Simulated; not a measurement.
**V_Br (site 1) (+1) in a 48-atom cell of BaBr2 (Pnma)**

Aim: the structure, spin and electronic states of V_Br (site 1) in BaBr2 (Pnma) with charge +1. The model is a cell of 48 host atoms with 1 Br taken out.

Program: an electronic-structure code. Level of theory: plane-wave PAW DFT, PBEsol; relaxation and single points of a defect supercell at fixed charge in a uniform background. Results are calculated unless marked as measured.

### 1. The starting structure

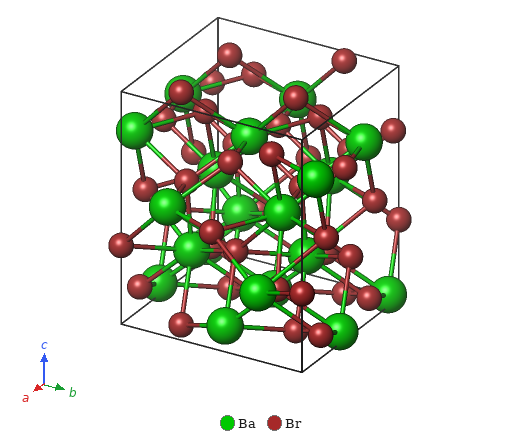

The cell as given, slightly off an axis (barium green, bromine red). Bonds to atoms that aren't drawn are left out. Some periodic images of atoms are drawn too.

The cell holds 47 atoms: 16 Ba and 31 Br. Cell: a = 16.301 Å, b = 12.755 Å, c = 9.828 Å, α = 90.0°, β = 90.0°, γ = 50.3°. It derives from BaBr2 (space group Pnma). Nearest the centre at fractional (0.451, 0.625, 0.331): Ba28 at 3.34 Å, Ba7 at 3.36 Å, Ba8 at 3.36 Å, Ba26 at 3.71 Å, Ba4 at 3.71 Å, Br21 at 3.76 Å, Br44 at 3.76 Å, Br16 at 3.81 Å. The cell carries charge +1.

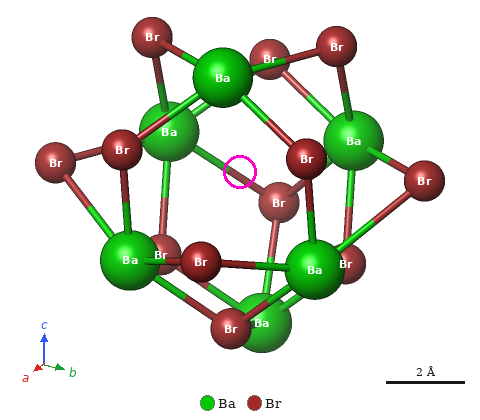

The atoms within 5 Å of the centre. A ring marks the centre wherever it is empty.

Coordinates:

```xyz
47
Lattice="16.3012 0.0000 0.0000 8.1506 9.8114 0.0000 0.0000 0.0000 9.8277" Properties=species:S:1:pos:R:3 pbc="T T T"
Ba    2.0172    1.2264    8.6716
Ba   10.1678    6.1321    8.6716
Ba    6.1334    3.6793    1.1561
Ba   14.2840    8.5850    1.1561
Ba    6.0925    6.1321    6.0700
Ba    6.0925    1.2264    6.0700
Ba   10.2087    8.5850    3.7578
Ba   10.2087    3.6793    3.7578
Br    8.3780    6.1321    1.6628
Br    8.3780    1.2264    1.6628
Br    7.9232    8.5850    8.1649
Br    7.9232    3.6793    8.1649
Br    4.3027    1.2264    3.2510
Br    3.8479    3.6793    6.5767
Br   11.9985    8.5850    6.5767
Br   11.0605    8.5850    0.6900
Br   11.0605    3.6793    0.6900
Br    5.2407    6.1321    9.1377
Br    5.2407    1.2264    9.1377
Br    6.9852    3.6793    4.2238
Br   15.1358    8.5850    4.2238
Br    1.1654    1.2264    5.6039
Br    9.3160    6.1321    5.6039
Ba   10.1678    1.2264    8.6716
Ba   18.3184    6.1321    8.6716
Ba   14.2840    3.6793    1.1561
Ba   22.4346    8.5850    1.1561
Ba   14.2431    6.1321    6.0700
Ba   14.2431    1.2264    6.0700
Ba   18.3593    8.5850    3.7578
Ba   18.3593    3.6793    3.7578
Br   16.5286    6.1321    1.6628
Br   16.5286    1.2264    1.6628
Br   16.0738    8.5850    8.1649
Br   16.0738    3.6793    8.1649
Br   12.4533    1.2264    3.2510
Br   20.6039    6.1321    3.2510
Br   11.9985    3.6793    6.5767
Br   20.1491    8.5850    6.5767
Br   19.2111    8.5850    0.6900
Br   19.2111    3.6793    0.6900
Br   13.3913    6.1321    9.1377
Br   13.3913    1.2264    9.1377
Br   15.1358    3.6793    4.2238
Br   23.2864    8.5850    4.2238
Br    9.3160    1.2264    5.6039
Br   17.4666    6.1321    5.6039
```

Known beforehand: the electronic dielectric constant, (3.83, 3.85, 3.88), and the static one, (11.31, 10.18, 11.19), computed on the host (DFPT, PBEsol).

The cell's shortest repeat is 9.8 Å.

### 2. Relaxation, PBEsol

Random displacements of about 0.03 Å break the site symmetry at the start, so that the relaxation can reach a distorted minimum if there is one. Forces are taken at the zone centre alone. The cell holds 1 electron fewer than the neutral one, with a uniform background that keeps it neutral on the whole.

The input, qp1.relax/input.yaml:

```yaml
crystal:
  lattice:
    - [8.15060853, 0.0, 0.0]
    - [8.15060853, 9.81140198, 0.0]
    - [0.0, 0.0, 9.82773325]
  atoms:
    - { symbol: Ba, position: [0.12249383, 0.125, 0.88236492] }
    - { symbol: Ba, position: [0.62249383, 0.625, 0.88236492] }
    - { symbol: Ba, position: [0.37750617, 0.375, 0.11763508] }
    - { symbol: Ba, position: [0.87750617, 0.875, 0.11763508] }
    - { symbol: Ba, position: [0.12249383, 0.625, 0.61763508] }
    - { symbol: Ba, position: [0.62249383, 0.125, 0.61763508] }
    - { symbol: Ba, position: [0.37750617, 0.875, 0.38236492] }
    - { symbol: Ba, position: [0.87750617, 0.375, 0.38236492] }
    - { symbol: Br, position: [0.40290231, 0.625, 0.16919966] }
    - { symbol: Br, position: [0.90290231, 0.125, 0.16919966] }
    - { symbol: Br, position: [0.09709769, 0.875, 0.83080034] }
    - { symbol: Br, position: [0.59709769, 0.375, 0.83080034] }
    - { symbol: Br, position: [0.40290231, 0.125, 0.33080034] }
    - { symbol: Br, position: [0.90290231, 0.625, 0.33080034] }
    - { symbol: Br, position: [0.09709769, 0.375, 0.66919966] }
    - { symbol: Br, position: [0.59709769, 0.875, 0.66919966] }
    - { symbol: Br, position: [0.48201341, 0.875, 0.0702132] }
    - { symbol: Br, position: [0.98201341, 0.375, 0.0702132] }
    - { symbol: Br, position: [0.01798659, 0.625, 0.9297868] }
    - { symbol: Br, position: [0.51798659, 0.125, 0.9297868] }
    - { symbol: Br, position: [0.48201341, 0.375, 0.4297868] }
    - { symbol: Br, position: [0.98201341, 0.875, 0.4297868] }
    - { symbol: Br, position: [0.01798659, 0.125, 0.5702132] }
    - { symbol: Br, position: [0.51798659, 0.625, 0.5702132] }
  supercell: [2, 1, 1]
  defects: [{ vacancy: 13 }]
total_charge: 1
basis:
  ecutwfc: 420
  xc_grid: 2
hamiltonian:
  xc: pbesol
kpoints:
  mp_grid: { grid: [1, 1, 1] }
scf:
  occupations: { method: fixed }
  max_iter: 100
output:
  forces: true
  charged_corrections:
    epsilon: [3.83, 3.85, 3.88]
    static_epsilon: [11.31, 10.18, 11.19]
relax:
  f_tol: 0.01
  max_steps: 80
  random_displacement: { amplitude: 0.03, seed: 4628 }
checkpoint:
  write: "../qp1.relax.run"
  compress: false
  write_wavefunctions: true
  write_every: 100000
```

The run is started by

```sh
> dft run input.yaml --threads 4 --pin off --max-ram 6594MiB --backend cpu --events-out ev --progress --plain --runs-dir out
```

Numbers of over 12 decimals in the logs are rounded to 6 here.

The program printed:

```text
[... repeated set-up lines and file paths are left out, and long positions are rounded to six places ...]
Engine: dft, aarch64-unknown-linux-gnu
Pseudopotentials: kind: paw
Pseudopotential: Ba, paw, valence charge 10, recommended cutoff 420 eV (normal), Ba.paw
Pseudopotential: Br, paw, valence charge 7, recommended cutoff 420 eV (normal), Br.paw
Functional definition: PBEsol
  exchange = pbesol_x
  correlation = pbesol_c
Crystal: 47 atoms, lattice volume = 1571.826 Å³
Basis set: ecut = 420 eV, 30695 PW (Γ), exchange–correlation on 240×180×144 points (8 copies of the dense FFT grid, shifted against one another)
Bands: 235, of which v1, the nominal top of the filled ones, is band 188 counted from 1 (187 counted from 0)
Symmetry: 1 space group operations
k-points: 1
Non-local potential: Ba, projectors of the file, l = 0: 3, l = 1: 2, l = 2: 2, l = 3: 2
Non-local potential: Br, projectors of the file, l = 0: 2, l = 1: 2, l = 2: 2
PAW form: soft (Blöchl's): semilocal exchange-correlation on the pseudo side does not see the compensation charge
PAW frozen core: Ba, regenerated for the run's functional, and the local potential with it (the file was generated under x = pbe(κ = 0.804, μ = 0.219515), c = pbe(β = 0.066725))
PAW frozen core: Br, regenerated for the run's functional, and the local potential with it (the file was generated under x = pbe(κ = 0.804, μ = 0.219515), c = pbe(β = 0.066725))
PAW one-centre angular grid: Ba, 194 points (default); XC on 64 Gauss nodes
PAW one-centre angular grid: Br, 110 points (default); XC on 64 Gauss nodes
Initial density: superposition of atomic densities (neutral atoms scaled as one to the charged cell's electrons: chi_scale 0, normalization atom), corrected by the library's trained network
Initial wavefunctions: pseudopotential atomic-orbital guess
Functional: x = pbesol(κ = 0.804, μ = 0.123457), c = pbesol(β = 0.046)
SCF iter   1: F=—  HF=-178743.588632 eV  |F-HF|=—  |Δ(HF+E_count)|=         —  Δρ=1.90e-3  dr2=1.52e-1  ethr=1.77e-3  ⟨swp⟩=19.0  Hψ=1111  notcnv=0  defer=44
preconditioner: auto → Resta (q_TF=auto, 2.150 Å⁻¹)  ε∞=3.1  [insulator: Δε(μ)=3.093 eV  Ē_g=11.918 eV  n_scr=268 (ndim 8)  ℏωp=17.4 eV  f_vac=0.014  ε∞_Penn≈3.1]
SCF iter   2: F=—  HF=-178743.563017 eV  |F-HF|=—  |Δ(HF+E_count)|=   2.56e-2  Δρ=1.02e-3  dr2=4.14e-2  ethr=4.04e-5  ⟨swp⟩=5.0  Hψ=407  notcnv=0  defer=45
SCF iter   3: F=—  HF=-178743.566873 eV  |F-HF|=—  |Δ(HF+E_count)|=   3.86e-3  Δρ=2.67e-4  dr2=3.97e-3  ethr=1.10e-5  ⟨swp⟩=5.0  Hψ=342  notcnv=0  defer=45
SCF iter   4: F=—  HF=-178743.571398 eV  |F-HF|=—  |Δ(HF+E_count)|=   4.52e-3  Δρ=1.11e-4  dr2=5.46e-4  ethr=1.06e-6  ⟨swp⟩=5.0  Hψ=340  notcnv=0  defer=45
SCF iter   5: F=—  HF=-178743.573216 eV  |F-HF|=—  |Δ(HF+E_count)|=   1.82e-3  Δρ=3.38e-5  dr2=5.44e-5  ethr=1.45e-7  ⟨swp⟩=5.0  Hψ=408  notcnv=0  defer=45
SCF iter   6: F=—  HF=-178743.573457 eV  |F-HF|=—  |Δ(HF+E_count)|=   2.41e-4  Δρ=8.09e-6  dr2=1.68e-6  ethr=6.65e-10  ⟨swp⟩=4.0  Hψ=1015  notcnv=0
SCF iter   7: F=-178743.573464 eV  HF=-178743.573464 eV  |F-HF|=4.56e-7  |Δ(HF+E_count)|=   6.61e-6  Δρ=2.45e-6  dr2=1.82e-7  ethr=4.47e-10  ⟨swp⟩=3.0  Hψ=794  notcnv=0
SCF 1 converged in 7 iterations: F = -178743.573464 eV  dr2 = 1.82e-7
  greatest PAW one-centre occupation: 0.954 electrons in one spin orbital (limit 2), on the Ba atom at site 3 (counted from 0), in its partial waves of l = 0
relax step   1: F+E_penalty+E_count = -178743.57346436 eV  Δ(F+E_penalty+E_count) = +0.000e0 eV  max|allowed force component| = 6.316e-1 eV/Å  Δτ_max = 0.0000 Å  (7 SCF iters, dr2 threshold 2.50e-6 eV, accepted)
[... the SCF cycles and remarks between the steps are left out from here to the last step ...]
relax step   2: F+E_penalty+E_count = -178744.10871771 eV  Δ(F+E_penalty+E_count) = -5.353e-1 eV  max|allowed force component| = 1.975e-1 eV/Å  Δτ_max = 0.1950 Å  (6 SCF iters, dr2 threshold 2.49e-5 eV, accepted)
relax step   3: F+E_penalty+E_count = -178744.30448437 eV  Δ(F+E_penalty+E_count) = -1.958e-1 eV  max|allowed force component| = 1.580e-1 eV/Å  Δτ_max = 0.2000 Å  (7 SCF iters, dr2 threshold 2.44e-6 eV, accepted)
relax step   4: F+E_penalty+E_count = -178744.32889365 eV  Δ(F+E_penalty+E_count) = -2.441e-2 eV  max|allowed force component| = 3.085e-2 eV/Å  Δτ_max = 0.0574 Å  (5 SCF iters, dr2 threshold 2.44e-6 eV, accepted)
SCF iter   1: F=—  HF=-178744.332710 eV  |F-HF|=—  |Δ(HF+E_count)|=         —  Δρ=4.54e-4  dr2=8.16e-3  ethr=1.80e-5  ⟨swp⟩=7.0  Hψ=587  notcnv=0  defer=45
SCF iter   2: F=—  HF=-178744.330583 eV  |F-HF|=—  |Δ(HF+E_count)|=   2.13e-3  Δρ=2.07e-4  dr2=1.37e-3  ethr=2.17e-6  ⟨swp⟩=2.0  Hψ=370  notcnv=0  defer=45
SCF iter   3: F=—  HF=-178744.330229 eV  |F-HF|=—  |Δ(HF+E_count)|=   3.54e-4  Δρ=4.56e-5  dr2=4.23e-5  ethr=3.64e-7  ⟨swp⟩=2.0  Hψ=333  notcnv=0  defer=45
SCF iter   4: F=—  HF=-178744.330736 eV  |F-HF|=—  |Δ(HF+E_count)|=   5.07e-4  Δρ=7.53e-6  dr2=1.80e-6  ethr=1.13e-8  ⟨swp⟩=2.0  Hψ=358  notcnv=0  defer=45
SCF iter   5: F=—  HF=-178744.330738 eV  |F-HF|=—  |Δ(HF+E_count)|=   2.16e-6  Δρ=2.17e-6  dr2=2.02e-7  ethr=4.79e-10  ⟨swp⟩=2.0  Hψ=380  notcnv=0  defer=45
SCF iter   6: F=-178744.330738 eV  HF=-178744.330738 eV  |F-HF|=6.06e-8  |Δ(HF+E_count)|=   4.22e-7  Δρ=6.48e-7  dr2=2.54e-8  ethr=2.66e-11  ⟨swp⟩=5.0  Hψ=826  notcnv=0
SCF 5 converged in 6 iterations: F = -178744.330738 eV  dr2 = 2.54e-8
relax step   5: F+E_penalty+E_count = -178744.33073823 eV  Δ(F+E_penalty+E_count) = -1.845e-3 eV  max|allowed force component| = 5.620e-3 eV/Å  Δτ_max = 0.0196 Å  (6 SCF iters, accepted)
NSCF: frozen V_eff on 1 k-points
the band table was solved once a step of the walk had ended and its energy, with any forces and stress, was formed, with the checks that follow a solve (1267 applications of the Hamiltonian). They found nothing against the state; [...]
SCF converged after 6 iterations
Free energy (F): -178744.330738 eV
Harris-Foulkes:  -178744.330738 eV  (|F-HF|=6.06e-8)
Internal energy: -178744.330738 eV  (E = F + TS)
E sigma→0 (E₀):  -178744.330738 eV
Fermi energy:    4.273840 eV
--- Per-component energies (eV) ---
  E_band       = -1283.659535
  E_kinetic    = 6848.957686
  E_local      = -11163.025938  (includes V_loc(G=0)·N_el)
  E_nonlocal   = 3117.696918
  E_hartree    = 3138.524985
  E_xc         = -10797.024829
  E_vxc        = -5413.816530  (∫ρ·V_xc dr)
  E_paw        = -150532.941708  (= ΣΔE_a)
  E_vpaw       = -950.525569  (= ΣTr[D̂ρ^β])
  E_aug_tail   = -0.000035  (compensation charges beyond the density's cutoff)
  E_ewald      = -19361.801128
  E_core_change = 5.283310  (= ΣΔE_core)
  E_smearing   = -0.000000  (= −TS)
  E_closure    = 0.000000  (closes the sum)
  E_deformation_potential = 12.578435  (in the stress; not in F)
  Σ components = -178744.330738   (vs F -178744.330738, Δ=0.00e0)
--- Forces (eV/Å), atoms counted from 1 ---
  atom   1  Ba     0.00010422    -0.00562038     0.00010693
  atom   2  Ba    -0.00393172    -0.00001217     0.00160691
  [... 1 atom left out ...]
  atom   4  Ba    -0.00321998     0.00076028    -0.00115572
  [... 2 atoms left out ...]
  atom   7  Ba     0.00245767    -0.00007719     0.00190609
  atom   8  Ba     0.00192573    -0.00009808     0.00217815
  [... 7 atoms left out ...]
  atom  16  Br     0.00097213     0.00211043    -0.00025706
  atom  17  Br     0.00097080    -0.00227002     0.00010144
  [... 3 atoms left out ...]
  atom  21  Br    -0.00031317    -0.00165752    -0.00077866
  [... 1 atom left out ...]
  atom  23  Br     0.00083174    -0.00010077    -0.00179172
  [... 2 atoms left out ...]
  atom  26  Ba    -0.00355817    -0.00027819    -0.00120614
  [... 1 atom left out ...]
  atom  28  Ba    -0.00022639    -0.00018478    -0.00148819
  [... 15 atoms left out ...]
  atom  44  Br    -0.00037970     0.00153315    -0.00107475
  [... 3 atoms left out ...]
  max |Σ_I F_I| component: 3.00e-5 eV/Å
--- Charged-cell corrections in eV (Makov–Payne, q = +1.000 e, ε = [11.310, 10.180, 11.190]) ---
  F (periodic)     = -178744.330738  (uncorrected; the corrections below are reported, never added to it)
  E_corr1          = +0.157883  (monopole, q²α_M/2ε̄L, of the cell on which ε is isotropic)
  F Makov-Payne    = -178744.172856  (F + E_corr1; no measured alignment; for a localised charge, not one spread in a band: unchecked)
  no potential alignment in this run, which stands beside a crystal: run the host's input off dft write-host-input, and read the two finished runs by dft place-levels (neither reads a slab, a wire or a sheet, whose cell leaves a vacuum)
--- Band table (eV) ---
  k-point 0: bands = ["-21.5008", "-21.4792", "-21.4778", "-21.4573", [... 227 left out ...] "10.5007", "10.5657", "10.5860", "10.6135"]
--- Relaxed structure (5 steps of the walk, 5 accepted, 0 SCFs on fresh bases) ---
  F+E_penalty+E_count = -178744.33073823 eV   max|allowed force component| = 5.620e-3 eV/Å
  atoms:
    - { symbol: Ba, position: [0.069094, 0.116900, 0.885755] }
    - { symbol: Ba, position: [0.312869, 0.624563, 0.882438] }
    [... 1 atom left out ...]
    - { symbol: Ba, position: [0.440018, 0.886100, 0.105867] }
    [... 2 atoms left out ...]
    - { symbol: Ba, position: [0.169333, 0.894623, 0.388629] }
    - { symbol: Ba, position: [0.439449, 0.354428, 0.388682] }
    [... 7 atoms left out ...]
    - { symbol: Br, position: [0.251479, 0.866355, 0.087368] }
    - { symbol: Br, position: [0.493260, 0.382754, 0.087401] }
    [... 3 atoms left out ...]
    - { symbol: Br, position: [0.489063, 0.852263, 0.422529] }
    [... 1 atom left out ...]
    - { symbol: Br, position: [0.264699, 0.624539, 0.558351] }
    [... 2 atoms left out ...]
    - { symbol: Ba, position: [0.701599, 0.362927, 0.105898] }
    [... 1 atom left out ...]
    - { symbol: Ba, position: [0.572909, 0.624532, 0.650124] }
    [... 15 atoms left out ...]
    - { symbol: Br, position: [0.716804, 0.396772, 0.422568] }
    [... 3 atoms left out ...]
```

Run time: 49 s. Hardware: 4 threads of Arm Neoverse V1, shared host; peak memory 1.6 GiB.

The steps of the relaxation:

```
step  energy less that of the first step (eV)  largest force component (eV/Å)
   1                                   0.0000                          0.6316
   2                                  -0.5353                          0.1975
   3                                  -0.7310                          0.1580
   4                                  -0.7554                          0.0309
   5                                  -0.7573                          0.0056
```

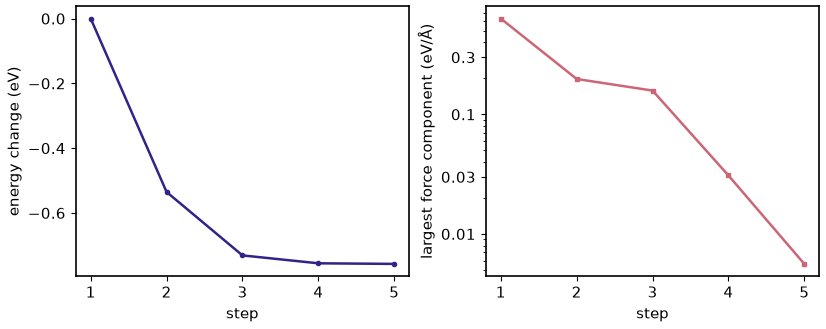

Energy and largest force along the relaxation.

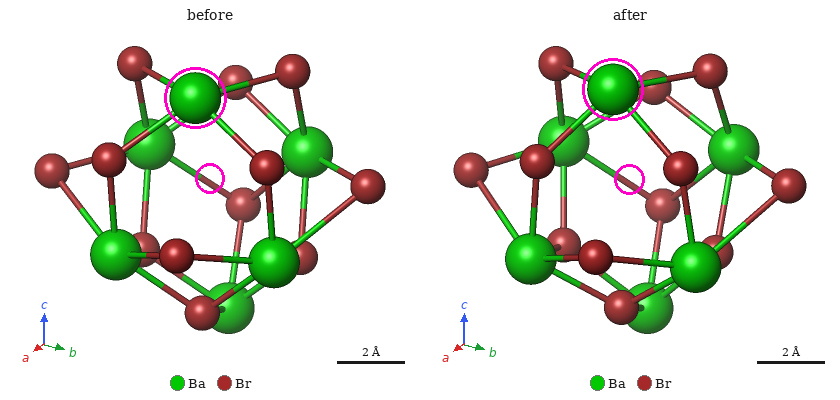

Before and after: the atoms that start within 5 Å of the centre. Ba28, which moves most, is ringed if it is among them. A ring with no atom in it marks the empty centre.

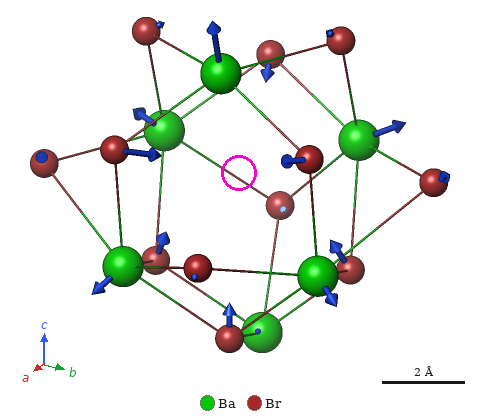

Displacements in the relaxation from the typed sites near the centre, exaggerated, the mean shift taken out; the longest in the cell stands for 0.37 Å. A ring marks the centre wherever it is empty.

The atoms that moved most (Å, from the sites as typed, ahead of the random displacement, the mean shift of all atoms taken out):

| atom | dx | dy | dz | length |
| --- | --- | --- | --- | --- |
| Ba28 | 0.187 | 0.000 | 0.325 | 0.375 |
| Br21 | -0.216 | -0.218 | -0.066 | 0.315 |
| Br44 | -0.216 | 0.218 | -0.066 | 0.314 |
| Ba8 | -0.156 | -0.197 | 0.067 | 0.260 |
| Ba7 | -0.156 | 0.197 | 0.067 | 0.260 |
| Br17 | 0.101 | 0.081 | 0.174 | 0.217 |
| Br16 | 0.101 | -0.080 | 0.174 | 0.216 |
| Ba4 | 0.112 | 0.113 | -0.110 | 0.194 |

The largest force component ends at 0.0056 eV/Å, within the tolerance of 0.01 eV/Å. The energy fell by 0.76 eV, counted from the randomly displaced start.

The atoms nearest to the centre after the run:

| atom | distance (Å) |
| --- | --- |
| Br21 | 3.444 |
| Br44 | 3.450 |
| Br16 | 3.606 |
| Br17 | 3.611 |
| Ba7 | 3.618 |
| Ba8 | 3.624 |
| Ba28 | 3.709 |
| Br23 | 3.780 |

[end of part 1 of 3]

[Logs are printed without paths, hosts, clocks, repeated set-up lines and the standing remarks that a program may print on its own settings, such as how far it seeks lower states.]

[Hosts, paths, dates, database ids (printed as entryN), source tags and the programs' standing remarks are cut or masked in the printed files.]

[A defect's name tells the site on which it was built; relaxed atoms can leave that site.]

[For some hosts the program warned that the k-mesh of the response run may be too coarse for force constants and the static dielectric constant; such warnings are not shown here.]
